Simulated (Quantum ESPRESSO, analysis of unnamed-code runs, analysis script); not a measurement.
**Where Al_i (8-fold void) puts its levels in Al2O3 (R-3c) (Quantum ESPRESSO)**

Aim: transition levels and formation energies of Al_i (8-fold void) in Al2O3 (R-3c), from a cell of 80 host atoms with 1 Al put in.

Program: Quantum ESPRESSO 7.5. Level of theory: Quantum ESPRESSO plane-wave DFT, PBEsol, GBRV 1.5 PBEsol potentials. Results are calculated unless marked as measured.

## (1) Starting point

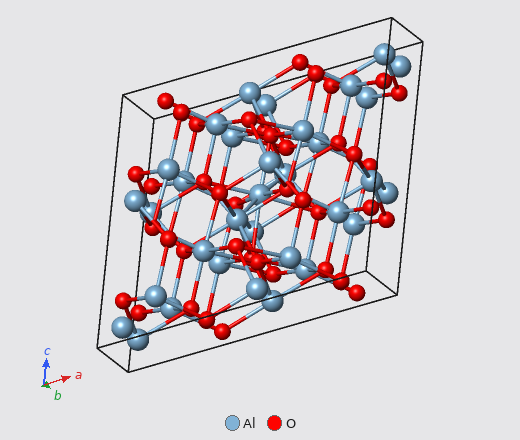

Start, viewed slightly off an axis; aluminium light blue, oxygen red. Bonds to atoms that aren't drawn are left out.

The cell holds 81 atoms: 33 Al and 48 O. Its edges and angles: a = 10.292 Å, b = 10.292 Å, c = 10.292 Å, α = 55.4°, β = 55.4°, γ = 55.4°. It derives from Al2O3 (space group R-3c). Nearest the centre at fractional (0.495, 0.496, 0.009): Al81 at 0.00 Å, Al63 at 1.93 Å, Al12 at 1.93 Å, O47 at 1.93 Å, O10 at 1.93 Å, O59 at 1.99 Å, O28 at 1.99 Å, O75 at 2.04 Å.

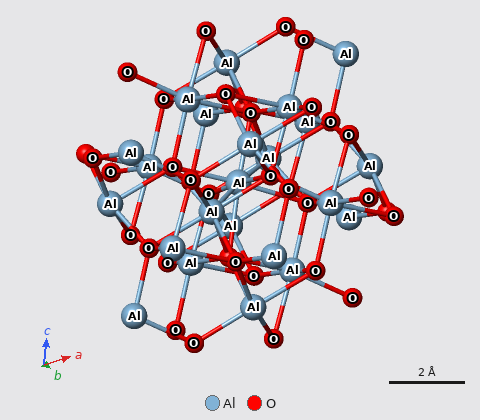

The atoms within 5 Å of the centre.

As a file:

```
CELL_PARAMETERS angstrom
4.77998 2.75972 8.68628
-4.77998 2.75972 8.68628
0.00000 -5.51945 8.68628
ATOMIC_POSITIONS crystal
Al 0.32395 0.32395 0.32395
Al 0.42605 0.42605 0.42605
Al 0.07395 0.07395 0.07395
Al 0.17605 0.17605 0.17605
O 0.22208 0.02792 0.37500
O 0.47208 0.12500 0.27792
O 0.02792 0.37500 0.22208
O 0.37500 0.22208 0.02792
O 0.12500 0.27792 0.47208
O 0.27792 0.47208 0.12500
Al 0.32395 0.32395 0.82395
Al 0.42605 0.42605 0.92605
Al 0.07395 0.07395 0.57395
Al 0.17605 0.17605 0.67605
O 0.22208 0.02792 0.87500
O 0.47208 0.12500 0.77792
O 0.02792 0.37500 0.72208
O 0.37500 0.22208 0.52792
O 0.12500 0.27792 0.97208
O 0.27792 0.47208 0.62500
Al 0.32395 0.82395 0.32395
Al 0.42605 0.92605 0.42605
Al 0.07395 0.57395 0.07395
Al 0.17605 0.67605 0.17605
O 0.22208 0.52792 0.37500
O 0.47208 0.62500 0.27792
O 0.02792 0.87500 0.22208
O 0.37500 0.72208 0.02792
O 0.12500 0.77792 0.47208
O 0.27792 0.97208 0.12500
Al 0.32395 0.82395 0.82395
Al 0.42605 0.92605 0.92605
Al 0.07395 0.57395 0.57395
Al 0.17605 0.67605 0.67605
O 0.22208 0.52792 0.87500
O 0.47208 0.62500 0.77792
O 0.02792 0.87500 0.72208
O 0.37500 0.72208 0.52792
O 0.12500 0.77792 0.97208
O 0.27792 0.97208 0.62500
Al 0.82395 0.32395 0.32395
Al 0.92605 0.42605 0.42605
Al 0.57395 0.07395 0.07395
Al 0.67605 0.17605 0.17605
O 0.72208 0.02792 0.37500
O 0.97208 0.12500 0.27792
O 0.52792 0.37500 0.22208
O 0.87500 0.22208 0.02792
O 0.62500 0.27792 0.47208
O 0.77792 0.47208 0.12500
Al 0.82395 0.32395 0.82395
Al 0.92605 0.42605 0.92605
Al 0.57395 0.07395 0.57395
Al 0.67605 0.17605 0.67605
O 0.72208 0.02792 0.87500
O 0.97208 0.12500 0.77792
O 0.52792 0.37500 0.72208
O 0.87500 0.22208 0.52792
O 0.62500 0.27792 0.97208
O 0.77792 0.47208 0.62500
Al 0.82395 0.82395 0.32395
Al 0.92605 0.92605 0.42605
Al 0.57395 0.57395 0.07395
Al 0.67605 0.67605 0.17605
O 0.72208 0.52792 0.37500
O 0.97208 0.62500 0.27792
O 0.52792 0.87500 0.22208
O 0.87500 0.72208 0.02792
O 0.62500 0.77792 0.47208
O 0.77792 0.97208 0.12500
Al 0.82395 0.82395 0.82395
Al 0.92605 0.92605 0.92605
Al 0.57395 0.57395 0.57395
Al 0.67605 0.67605 0.67605
O 0.72208 0.52792 0.87500
O 0.97208 0.62500 0.77792
O 0.52792 0.87500 0.72208
O 0.87500 0.72208 0.52792
O 0.62500 0.77792 0.97208
O 0.77792 0.97208 0.62500
Al 0.49484 0.49593 0.00924
```

Known beforehand: the electronic dielectric constant, (3.30, 3.30, 3.26) along x, y and z, and the static one, (9.71, 9.71, 11.85) along x, y and z, from a response run on this crystal (DFPT, PBEsol, ph.x of Quantum ESPRESSO) at that run's own cell.

The cell's shortest repeat is 9.6 Å.

## (2) Quantum ESPRESSO: the charge states

Each charge needs its own total energy at its own relaxed structure. These runs start from structures relaxed at a lower cutoff in the same cell. A uniform background keeps charged cells neutral.

Method: Quantum ESPRESSO plane-wave DFT, PBEsol, GBRV 1.5 PBEsol potentials. One state in full; the table below says how the others differ.

Input file pw.in:

```
&CONTROL
  calculation = 'relax'
  prefix = 'pwscf'
  outdir = './tmp'
  pseudo_dir = './pseudo'
  tprnfor = .true.
  disk_io = 'low'
  nstep = 70
  forc_conv_thr = 0.00097
  etot_conv_thr = 0.0001
/
&SYSTEM
  ibrav = 0
  nat = 81
  ntyp = 2
  ecutwfc = 40
  ecutrho = 324
  nbnd = 197
  occupations = 'fixed'
  tot_charge = 1
  nosym = .true.
/
&ELECTRONS
  conv_thr = 8d-08
  electron_maxstep = 100
  mixing_beta = 0.5
/
&IONS
  ion_dynamics = 'bfgs'
/
ATOMIC_SPECIES
Al    26.9815 al_pbesol_v1.uspp.F.UPF
O     15.9990 o_pbesol_v1.2.uspp.F.UPF
CELL_PARAMETERS angstrom
   4.7799813494    2.7597235716    8.6862846280
  -4.7799813494    2.7597235716    8.6862846280
   0.0000000000   -5.5194471434    8.6862846280
ATOMIC_POSITIONS crystal
Al     0.3182933598    0.3172023378    0.3329283680
Al     0.4246420684    0.4269842351    0.4284633541
[... 7 atom lines left out ...]
O      0.2948194899    0.4643694135    0.1166590690
[... 1 atom line left out ...]
Al     0.4106650436    0.4107606233    0.9110478437
[... 11 atom lines left out ...]
Al     0.1673506061    0.6813223992    0.1829390292
[... 3 atom lines left out ...]
O      0.3835138693    0.7049960013    0.0363270451
[... 7 atom lines left out ...]
O      0.4644582186    0.6160562251    0.7954312107
[... 7 atom lines left out ...]
Al     0.6823726042    0.1673451360    0.1818719347
[... 2 atom lines left out ...]
O      0.5359563649    0.3835467492    0.2054599627
[... 11 atom lines left out ...]
O      0.6161311225    0.2948527519    0.9649836480
[... 3 atom lines left out ...]
Al     0.5893761475    0.5894549265    0.0893846239
[... 11 atom lines left out ...]
O      0.7049112819    0.5359199379    0.8840389111
[... 5 atom lines left out ...]
Al     0.4999063977    0.4999383118    0.0005916410
K_POINTS crystal
1
0.25 0.25 0.25 1.0
```

Input file pp_potential.in:

```
&INPUTPP
  prefix = 'pwscf'
  outdir = './tmp'
  filplot = 'potential.dat'
  plot_num = 11
/
&PLOT
  nfile = 1
  filepp(1) = 'potential.dat'
  iflag = 3
  output_format = 6
  fileout = 'potential.cube'
/
```

Run with:

```bash
> OMP_NUM_THREADS=1 mpirun -n 4 pw.x -in pw.in > pw.out
> OMP_NUM_THREADS=1 mpirun -n 4 pp.x -in pp_potential.in > pp_potential.out
```

Log:

```text
[shortened: banners, details of potentials and solvers, and blank lines are left out]
     one sub-group per band group will be used
     scalapack distributed-memory algorithm (size of sub-group:  2*  2 procs)
     bravais-lattice index     =            0
     lattice parameter (alat)  =      19.4482  a.u.
     unit-cell volume          =    4639.5269 (a.u.)^3
     number of atoms/cell      =           81
     number of atomic types    =            2
     number of electrons       =       386.00
     number of Kohn-Sham states=          197
     kinetic-energy cutoff     =      40.0000  Ry
     charge density cutoff     =     324.0000  Ry
     scf convergence threshold =      8.0E-08
     mixing beta               =       0.5000
     number of iterations used =            8  plain     mixing
     energy convergence thresh.=      1.0E-04
     force convergence thresh. =      9.7E-04
     Exchange-correlation= SLA  PW   PSX  PSC
                           (   1   4  10   8   0   0   0)
     nstep                     =           70
     crystal axes: (cart. coord. in units of alat)
               a(1) = (   0.464457   0.268155   0.844022 )
               a(2) = (  -0.464457   0.268155   0.844022 )
               a(3) = (   0.000000  -0.536309   0.844022 )
     PseudoPot. # 1 for Al read from file:
     al_pbesol_v1.uspp.F.UPF
     Pseudo is Ultrasoft + core correction, Zval =  3.0
[...]
PseudoPot. # 2 for O  read from file:
     o_pbesol_v1.2.uspp.F.UPF
     Pseudo is Ultrasoft + core correction, Zval =  6.0
[...]
atomic species   valence    mass     pseudopotential
     Al                3.00    26.98150     Al( 1.00)
[...]
k = 0.0000 0.0000 0.2962 ( 19818 PWs)   bands (ev):
   -11.6457 -11.0621 -10.6993 -10.5178 -10.5175 -10.4482 -10.3469 -10.3017
[...]
highest occupied, lowest unoccupied level (ev):    13.7666   15.2234
!    total energy              =   -1778.13684125 Ry
     estimated scf accuracy    <       0.00000004 Ry
[...]
convergence has been achieved in  10 iterations
     Forces acting on atoms (cartesian axes, Ry/au):
     atom    1 type  1   force =     0.00018591    0.00005560    0.00039222
[...]
Total force =     0.008979     Total SCF correction =     0.000241
[...]
number of scf cycles    =   1
     number of bfgs steps    =   0
     energy             new  =   -1778.1368412474 Ry
     new trust radius        =       0.0019757252 bohr
[...]
ATOMIC_POSITIONS (crystal)
Al               0.3183133921        0.3172017888        0.3329327792
[...]
Self-consistent Calculation
[...]
k = 0.0000 0.0000 0.2962 ( 19818 PWs)   bands (ev):
   -11.6479 -11.0619 -10.6987 -10.5192 -10.5192 -10.4474 -10.3447 -10.3000
[...]
highest occupied, lowest unoccupied level (ev):    13.7682   15.2260
!    total energy              =   -1778.13695343 Ry
[...]
convergence has been achieved in   6 iterations
     Forces acting on atoms (cartesian axes, Ry/au):
     atom    1 type  1   force =    -0.00035590    0.00038686    0.00013798
[...]
Total force =     0.003646     Total SCF correction =     0.000067
[...]
bfgs converged in   3 scf cycles and   2 bfgs steps
[...]
End of BFGS Geometry Optimization
     Final energy             =   -1778.1369534312 Ry
[...]
ATOMIC_POSITIONS (crystal)
Al               0.3183329014        0.3172375711        0.3329064046
[...]
JOB DONE.
```

Run time: 2.7 min. Hardware: 4 MPI ranks of Arm Neoverse V2, shared host; peak memory 1.9 GiB; 11 min of CPU time.

The runs, on 4 MPI ranks of Arm Neoverse V2, shared host:

```
charge  moment held (μB)                k-points  occupations    outcome  force calls  largest force component (eV/Å)     time
    +1           no spin  one point at (¼, ¼, ¼)        fixed  converged            3                           0.015  2.7 min
    +3           no spin  one point at (¼, ¼, ¼)        fixed  converged            4                           0.015  3.1 min
    +2                 1  one point at (¼, ¼, ¼)        fixed  converged            3                           0.021  5.7 min
     0                 1  one point at (¼, ¼, ¼)        fixed  converged            3                           0.023  5.6 min
```

## (3) Corrections and levels

A charged cell interacts with its periodic copies and the background. The energy of a point charge, screened by the host's static dielectric constant, removes the leading part. The potential at far atoms (Gaussian weight of 0.7 Å), less the host's and less the model's, gives a shift, which enters times the charge.

The host is the defect-free supercell at the same k-points; band edges come from the unit cell, dense mesh. Chemical potentials: Al (fcc) and O (O2 molecule), in the same program.

Quantum ESPRESSO, by state, in eV:

```
charge  moment (μB)  energy over the host, electrons at the valence top  point-charge term  shift at far sites  its spread  correction
    +1            0                                             -86.236              0.227               0.178       0.189       0.405
    +3            0                                             -98.909              2.044               0.045       0.187       2.179
    +2            1                                             -92.573              0.908               0.111       0.188       1.131
     0            1                                             -78.504              0.000               0.244       0.184       0.000
```

Potentials at atomic sites for charge +1, some of the atoms:

```
atom  distance from the model charge, at the starting site (Å)  potential less the host's (eV)  point-charge model (eV)
 O10                                                     1.824                          -0.577                   -0.321
 O75                                                     1.934                          -0.576                   -0.276
Al44                                                     2.822                           0.144                   -0.058
  O6                                                     3.225                           0.272                   -0.013
 Al2                                                     3.632                           0.283                    0.013
 O35                                                     3.669                          -0.059                    0.005
Al52                                                     3.722                           0.282                    0.019
 O15                                                     4.223                           0.144                    0.053
 O27                                                     4.448                           0.077                    0.064
 O49                                                     4.568                           0.472                    0.063
Al11                                                     4.795                           0.095                    0.060
Al34                                                     4.986                           0.410                    0.076
Al53                                                     5.092                           0.370                    0.071
 O67                                                     5.290                          -0.099                    0.072
 O19                                                     5.350                          -0.088                    0.072
 O80                                                     5.404                           0.323                    0.092
```

Levels between the charges obtained, the lowest state of each, in eV from the valence top:

```
  level  corrected  uncorrected
(+3/+2)      5.287        6.335
(+2/+1)      5.612        6.337
 (+1/0)      7.326        7.732
```

Limit set by the element alone; other compounds of these elements are not counted. Chemical potentials from the elements' reference states: Al 0.00 eV, O -5.17 eV. Formation energies (Al-rich), with the Fermi level at the valence top and at the conduction bottom (gap 5.99 eV):

```
charge  at valence top (eV)  at conduction bottom (eV)  correction included (eV)
    +3                -6.05                      11.91                      2.18
    +2                -0.76                      11.21                      1.13
    +1                 4.85                      10.84                      0.41
     0                12.18                      12.18                      0.00
```

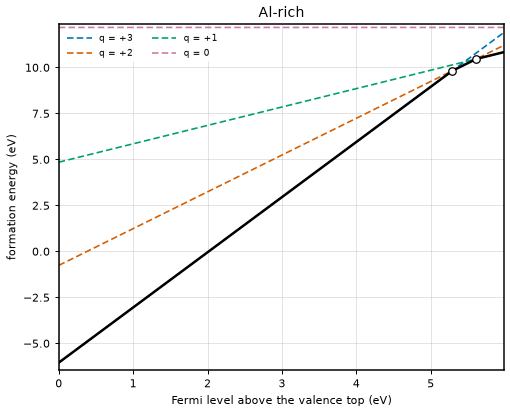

Formation energy against Fermi level; the thick line follows the lowest charge state and circles mark the transition levels.

Limit set by the element alone; other compounds of these elements are not counted. Chemical potentials from the elements' reference states: O 0.00 eV, Al -7.75 eV. Formation energy by charge state (O-rich; gap 5.99 eV):

```
charge  at valence top (eV)  at conduction bottom (eV)  correction included (eV)
    +3                 1.70                      19.67                      2.18
    +2                 6.99                      18.97                      1.13
    +1                12.60                      18.59                      0.41
     0                19.93                      19.93                      0.00
```

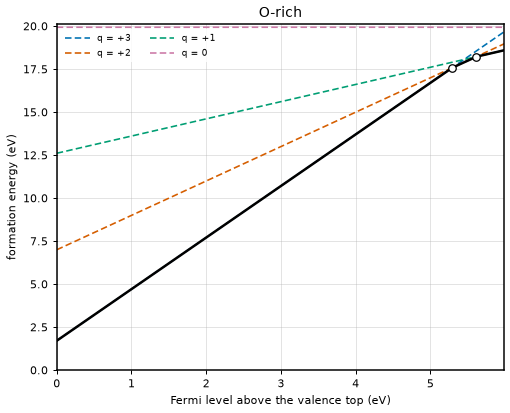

Formation energy against Fermi level; the thick line follows the lowest charge state and circles mark the transition levels.

## (4) Results

| Item | Value |
| --- | --- |
| gap of the host | 5.99 eV |
| formation energy at charge plus 3, Fermi level at the valence top, the exchanged atoms from their elements | -6.05 eV |

What this shows: With Quantum ESPRESSO, Al_i (8-fold void) has (+3/+2) at 5.29 and (+2/+1) at 5.61 eV from the valence top, in doubt (see the remarks), in a gap of 5.99 eV (charges 0 to +3 were run). The largest correction, 2.179 eV at charge +3, is 2.044 eV from the point charge and 0.135 eV from the shift. Of the steps between neighbouring charges, (+1/0) (7.33 eV) lies outside the gap. Where such a step puts a carrier into a host band, it costs more at these k-points than at the band edge (no band-filling term is applied), and its value means little; where the carrier stays bound, the too small gap or a large relaxation puts the step outside. (+3/+2) stands at 5.29 eV corrected and at 6.09 eV with the shift of the neutral cell alone and (+2/+1) stands at 5.61 eV corrected and at 6.09 eV with the shift of the neutral cell alone; the second value is within 0.25 eV of a band edge or past it. The correction assumes a bound carrier. At charge +2 the farther half of the atoms holds 42 % of the site moments, so the unpaired carrier is spread over the cell. At charge 0, +1 and +2 the highest filled level, taken at these k-points, reaches the height of the host's conduction bottom or passes it, so a bound state there is at best a resonance with the band. The potential shift scatters over the far sites; times the charge that is up to 0.56 eV, a measure of how far the corrections hold. Under Al-rich conditions the lowest formation energy of the charges run is negative for Fermi levels from 0.00 to 2.02 eV. Where the chemical potentials rest on the O2 molecule, as in the limit rich in that element, it is taken at 0 K, with no correction of the binding and no zero-point energy. Limits: one k-point off the zone centre stands for the whole zone; PBEsol makes the gap too small and tends to spread out bound carriers.

[Logs are printed without paths, hosts, clocks, repeated set-up lines and the standing remarks that a program may print on its own settings, such as how far it seeks lower states.]

[Hosts, paths, dates, database ids (printed as entryN), source tags and the programs' standing remarks are cut or masked in the printed files.]

[Where a table of states has a column of steps, it counts the stored structures, which are thinned; the runs took as many ionic steps or more.]

[For some hosts the program warned that the k-mesh of the response run may be too coarse for force constants and the static dielectric constant; such warnings are not shown here.]
